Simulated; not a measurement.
**C2H2N2S: a spread of methods and bases**

Aim: run C2H2N2S under a spread of inputs, and see what each costs and gives.

The runs use an electronic-structure code, Gaussian basis; the settings change from run to run.

### Step 1. The relaxed structure

The structure was relaxed beforehand with PBE0-D4 in a triple-zeta def2 set.

SMILES `c1cnsn1`, 7 atoms, charge 0, spin multiplicity 1.

Atoms are counted from 1 here; the program's logs count them from 0.

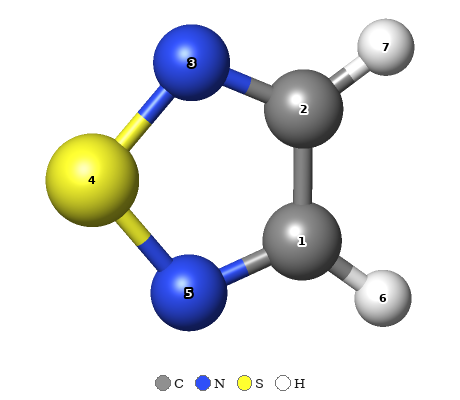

The structure; carbon grey, nitrogen blue, sulfur yellow, hydrogen white; atoms are numbered from 1 in the order of the file.

### Step 2. PBEsol/aug-pcseg-2

Set apart from the defaults: a grid of angular degree 11, D3(BJ) with three-body dispersion, the search for lower states set to off.

Input file in.yaml:

```yaml
crystal:
  periodic: [false, false, false]
  atoms:
    - {symbol: C, position_ang: [-0.567127, 0.587609, 0.086704]}
    - {symbol: C, position_ang: [0.454447, -0.211996, 0.650359]}
    - {symbol: N, position_ang: [0.997834, -1.052795, -0.205248]}
    - {symbol: S, position_ang: [0.248097, -0.827033, -1.622891]}
    - {symbol: N, position_ang: [-0.784724, 0.342406, -1.188759]}
    - {symbol: H, position_ang: [-1.146819, 1.342131, 0.603310]}
    - {symbol: H, position_ang: [0.798291, -0.180321, 1.676515]}
basis:
  gaussian: {orbitals: aug-pcseg-2, final_grid: {core_spheres: 5, valence_spheres: 4, degree: 11}}
hamiltonian: {xc: {name: PBEsol}, dispersion: d3bjatm}
scf: {lower_state_search: off}
output: {forces: true}
```

Command:

```sh
> dft run in.yaml --threads 2 --pin off --events-out ev --progress --plain --max-ram 32768MiB --backend cuda --devices 0, --max-vram 18GiB
```

Output, cut to the lines that bear on the results:

```text
Functional definition: PBEsol
  name "PBEsol"
  cite "Perdew et al., Phys. Rev. Lett. 100, 136406 (2008) doi:10.1103/PhysRevLett.100.136406"
  cite "Perdew, Burke & Ernzerhof, Phys. Rev. Lett. 77, 3865 (1996) doi:10.1103/PhysRevLett.77.3865"
  parent pbesol
[...]
1216 factors; their error is unknown
[...]
mean field -15876.54604343 eV, -583.4523055865 hartree, gradient 1.7e-6 eV, S^2 0.000000; 0 other end points of the search recorded, 0 dependent functions left out
[...]
reference -15876.54609669 eV, -583.4523075440 hartree; 22, 22 occupied and 258, 258 virtual orbitals, 1216 factors
Total energy: -15876.60810445 eV, -583.4545862872 hartree
Atom 0 at    -0.567127     0.587609     0.086704 Å, force     0.152615    -0.040854     0.303350 eV/Å
Atom 1 at     0.454447    -0.211996     0.650359 Å, force    -0.214381     0.246750     0.100681 eV/Å
Atom 2 at     0.997834    -1.052795    -0.205248 Å, force     0.458533    -0.485978    -0.100105 eV/Å
Atom 3 at     0.248097    -0.827033    -1.622891 Å, force     0.054368    -0.181235    -0.355639 eV/Å
Atom 4 at    -0.784724     0.342406    -1.188759 Å, force    -0.358959     0.154050    -0.551240 eV/Å
Atom 5 at    -1.146819     1.342131     0.603310 Å, force    -0.182000     0.260022     0.226483 eV/Å
Atom 6 at     0.798291    -0.180321     1.676515 Å, force     0.089824     0.047245     0.376470 eV/Å
Dipole moment:    -0.040652     0.135514     0.265920 e Å
Checks for a lower state left out: stability, starts, cluster_reference, orbital_swaps, neighbouring_geometries, increment
```

Run time: 20 s. Hardware: 1 × H100 (card shared with other runs) with 2 threads of AMD EPYC 7R13, shared host; peak host memory 0.81 GiB.

Largest force 0.676 eV/Å, dipole 1.45 D.

### Step 3. B97/cc-pVTZ-DK

Set apart from the defaults: high accuracy.

in.yaml: that of step 2 with these lines changed.

```diff
@@ -11,5 +11,4 @@
 basis:
-  gaussian: {orbitals: aug-pcseg-2, final_grid: {core_spheres: 5, valence_spheres: 4, degree: 11}}
-hamiltonian: {xc: {name: PBEsol}, dispersion: d3bjatm}
-scf: {lower_state_search: off}
-output: {forces: true}
+  gaussian: {orbitals: cc-pVTZ-DK}
+hamiltonian: {xc: {name: B97}}
+accuracy: high
```

Command:

```sh
> dft run in.yaml --threads 2 --pin off --events-out ev --progress --plain --max-ram 32768MiB --backend cpu
```

Output, cut to the lines that bear on the results:

```text
Functional definition: B97
  name "B97"
  cite "Becke, J. Chem. Phys. 107, 8554 (1997) doi:10.1063/1.475007"
[...]
      + integral(e_c_pw_opposite_spin*poly(b97_u_opposite, cos0, cos1, cos2))
3228 factors; integrals over basis functions are off by at most 3.0e-9 eV
[...]
mean field -15952.23539623 eV, -586.2338379978 hartree, gradient 5.4e-8 eV, S^2 0.000000; 0 other end points of the search recorded, 0 dependent functions left out
reference -15952.23539801 eV, -586.2338380632 hartree; 22, 22 occupied and 160, 160 virtual orbitals, 3228 factors
Total energy: -15952.23539801 eV, -586.2338380632 hartree
Relativity: scalar
```

Wall time 25 s (2 threads of AMD EPYC 7R13, shared host); peak memory 1.1 GiB.

### Step 4. SPW92/aug-cc-pVDZ

Options: density fitting with def2-universal-jkfit.

in.yaml: that of step 3 with these lines changed.

```diff
@@ -11,4 +11,4 @@
 basis:
-  gaussian: {orbitals: cc-pVTZ-DK}
-hamiltonian: {xc: {name: B97}}
-accuracy: high
+  gaussian: {orbitals: aug-cc-pVDZ, fitting: {mean_field: def2-universal-jkfit}}
+hamiltonian: {xc: {name: SPW92}}
+output: {forces: true}
```

Launched as before.

Output, cut to the lines that bear on the results:

```text
Functional definition: SPW92
  name "SPW92"
  cite "Dirac, Proc. Camb. Phil. Soc. 26, 376 (1930) doi:10.1017/S0305004100016108"
  cite "Slater, Phys. Rev. 81, 385 (1951) doi:10.1103/PhysRev.81.385"
  cite "Perdew & Wang, Phys. Rev. B 45, 13244 (1992) doi:10.1103/PhysRevB.45.13244"
[...]
468 factors; integrals over basis functions are off by at most 2.1e-1 eV
[...]
mean field -15841.59275342 eV, -582.1677958709 hartree, gradient 4.5e-5 eV, S^2 0.000000; 0 other end points of the search recorded, 0 dependent functions left out
[...]
reference -15841.59282259 eV, -582.1677984128 hartree; 22, 22 occupied and 115, 115 virtual orbitals, 468 factors
Total energy: -15841.59282259 eV, -582.1677984128 hartree
Atom 0 at    -0.567127     0.587609     0.086704 Å, force     0.275420    -0.191055     0.220763 eV/Å
Atom 1 at     0.454447    -0.211996     0.650359 Å, force    -0.294792     0.255632    -0.094042 eV/Å
Atom 2 at     0.997834    -1.052795    -0.205248 Å, force     0.733907    -0.517306     0.564085 eV/Å
Atom 3 at     0.248097    -0.827033    -1.622891 Å, force     0.200727    -0.669120    -1.313017 eV/Å
Atom 4 at    -0.784724     0.342406    -1.188759 Å, force    -0.778771     0.666857    -0.270620 eV/Å
Atom 5 at    -1.146819     1.342131     0.603310 Å, force    -0.346005     0.444908     0.293159 eV/Å
Atom 6 at     0.798291    -0.180321     1.676515 Å, force     0.209514     0.010083     0.599673 eV/Å
Dipole moment:    -0.041793     0.139317     0.273383 e Å
```

Wall time 1.3 s (2 threads of AMD EPYC 7R13, shared host).

Largest force 1.487 eV/Å, dipole 1.49 D.

### Step 5. CAM-B3LYP/def2-mTZVPP

Set apart from the defaults: atoms shaken by 0.15 Å, D4 dispersion, relativity set to scalar.

Input file in.yaml:

```yaml
crystal:
  periodic: [false, false, false]
  atoms:
    - {symbol: C, position_ang: [-0.595800, 0.556213, 0.197080]}
    - {symbol: C, position_ang: [0.467884, -0.065174, 0.853322]}
    - {symbol: N, position_ang: [0.666600, -0.817829, -0.091691]}
    - {symbol: S, position_ang: [0.254755, -0.893080, -1.492921]}
    - {symbol: N, position_ang: [-0.813023, 0.487554, -1.269944]}
    - {symbol: H, position_ang: [-1.026318, 1.218610, 0.547099]}
    - {symbol: H, position_ang: [0.570455, 0.031405, 1.694392]}
basis:
  gaussian: {orbitals: def2-mTZVPP}
hamiltonian: {xc: {name: CAM-B3LYP}, dispersion: d4, pseudopotentials: {relativity: scalar}}
output: {forces: true}
```

Launched as before.

Output, cut to the lines that bear on the results:

```text
Functional definition: CAM-B3LYP
  name "CAM-B3LYP"
  cite "Yanai, Tew & Handy, Chem. Phys. Lett. 393, 51 (2004) doi:10.1016/j.cplett.2004.06.011"
  cite "Iikura, Tsuneda, Yanai & Hirao, J. Chem. Phys. 115, 3540 (2001) doi:10.1063/1.1383587"
  cite "Becke, Phys. Rev. A 38, 3098 (1988) doi:10.1103/PhysRevA.38.3098"
  cite "Lee, Yang & Parr, Phys. Rev. B 37, 785 (1988) doi:10.1103/PhysRevB.37.785"
  cite "Vosko, Wilk & Nusair, Can. J. Phys. 58, 1200 (1980) doi:10.1139/p80-159"
[...]
  # Exact exchange under (alpha + beta erf(omega r))/r, Becke's under what is left of 1/r.
[...]
1043 factors; their error is unknown
303 factors; integrals over basis functions are off by at most 8.4e-6 eV
[...]
mean field -15942.44230188 eV, -585.8739484187 hartree, gradient 4.4e-5 eV, S^2 0.000000; 0 other end points of the search recorded, 0 dependent functions left out
[...]
reference -15942.44240585 eV, -585.8739522393 hartree; 22, 22 occupied and 101, 101 virtual orbitals, 1043 factors
Total energy: -15942.59198873 eV, -585.8794493087 hartree
Relativity: scalar
Atom 0 at    -0.595800     0.556213     0.197080 Å, force     4.283758    -4.995626    -9.922670 eV/Å
Atom 1 at     0.467884    -0.065174     0.853322 Å, force    -7.745113     1.756803   -15.870210 eV/Å
Atom 2 at     0.666600    -0.817829    -0.091691 Å, force     9.999822    -9.796232     1.948053 eV/Å
Atom 3 at     0.254755    -0.893080    -1.492921 Å, force    -2.618475     2.168985    -3.707385 eV/Å
Atom 4 at    -0.813023     0.487554    -1.269944 Å, force     0.850651    -1.470756     5.470285 eV/Å
Atom 5 at    -1.026318     1.218610     0.547099 Å, force    -8.192608    11.565624     5.966242 eV/Å
Atom 6 at     0.570455     0.031405     1.694392 Å, force     3.421966     0.771202    16.115684 eV/Å
Dipole moment:     0.174834    -0.082277     0.373654 e Å
```

Run time: 3.3 s. Hardware: 2 threads of AMD EPYC 7R13, shared host; peak memory 0.31 GiB.

Largest force 17.746 eV/Å, dipole 2.02 D.

### Step 6. revPBE0/aug-cc-pVTZ

Set apart from the defaults: charge +1, multiplicity 2, density fitting with def2-universal-jkfit, a point charge of 2.00 e beside it, D3(BJ) dispersion.

Input file in.yaml:

```yaml
crystal:
  periodic: [false, false, false]
  atoms:
    - {symbol: C, position_ang: [-0.567127, 0.587609, 0.086704]}
    - {symbol: C, position_ang: [0.454447, -0.211996, 0.650359]}
    - {symbol: N, position_ang: [0.997834, -1.052795, -0.205248]}
    - {symbol: S, position_ang: [0.248097, -0.827033, -1.622891]}
    - {symbol: N, position_ang: [-0.784724, 0.342406, -1.188759]}
    - {symbol: H, position_ang: [-1.146819, 1.342131, 0.603310]}
    - {symbol: H, position_ang: [0.798291, -0.180321, 1.676515]}
basis:
  gaussian: {orbitals: aug-cc-pVTZ, fitting: {mean_field: def2-universal-jkfit}, point_charges: [{charge: 2.00, position_ang: [4.153, -0.002, -0.054]}]}
total_charge: 1
magnetization: {spin_polarized: true, initial_magnetization: 1}
hamiltonian: {xc: {name: revPBE0}, dispersion: d3bj}
output: {forces: true}
```

Command:

```sh
> dft run in.yaml --threads 2 --pin off --events-out ev --progress --plain --max-ram 32768MiB --backend cuda --devices 0, --max-vram 18GiB
```

Output, cut to the lines that bear on the results:

```text
Functional definition: revPBE0
  name "revPBE0"
  cite "Zhang & Yang, Phys. Rev. Lett. 80, 890 (1998) doi:10.1103/PhysRevLett.80.890"
  cite "Adamo & Barone, J. Chem. Phys. 110, 6158 (1999) doi:10.1063/1.478522"
  cite "Perdew, Burke & Ernzerhof, Phys. Rev. Lett. 77, 3865 (1996) doi:10.1103/PhysRevLett.77.3865"
[...]
468 factors; integrals over basis functions are off by at most 9.1e-1 eV
[...]
mean field -15903.70136474 eV, -584.4502452381 hartree, gradient 1.6e-5 eV, S^2 0.779129; 4 other end points of the search recorded, 0 dependent functions left out
[...]
reference -15903.70145121 eV, -584.4502484159 hartree; 22, 21 occupied and 258, 259 virtual orbitals, 468 factors
Total energy: -15904.09084781 eV, -584.4645584769 hartree
Atom 0 at    -0.567127     0.587609     0.086704 Å, force    -1.889062     1.452207    -0.757014 eV/Å
Atom 1 at     0.454447    -0.211996     0.650359 Å, force     1.494305    -1.165573     1.278855 eV/Å
Atom 2 at     0.997834    -1.052795    -0.205248 Å, force     1.998508     0.038920     1.063661 eV/Å
Atom 3 at     0.248097    -0.827033    -1.622891 Å, force    -0.918788     0.072210    -1.664216 eV/Å
Atom 4 at    -0.784724     0.342406    -1.188759 Å, force    -0.132802    -0.147570    -0.240830 eV/Å
Atom 5 at    -1.146819     1.342131     0.603310 Å, force    -0.229967     0.148678     0.122071 eV/Å
Atom 6 at     0.798291    -0.180321     1.676515 Å, force    -0.022363     0.033597     0.191158 eV/Å
Dipole moment:    -1.087871     0.243035     0.245412 e Å
```

Wall time 21 s (1 × H100 (card shared with other runs) with 2 threads of AMD EPYC 7R13, shared host); peak host memory 0.87 GiB.

Largest force 2.500 eV/Å, ⟨S²⟩ 0.779.

(Continued in part 2 of 2.)
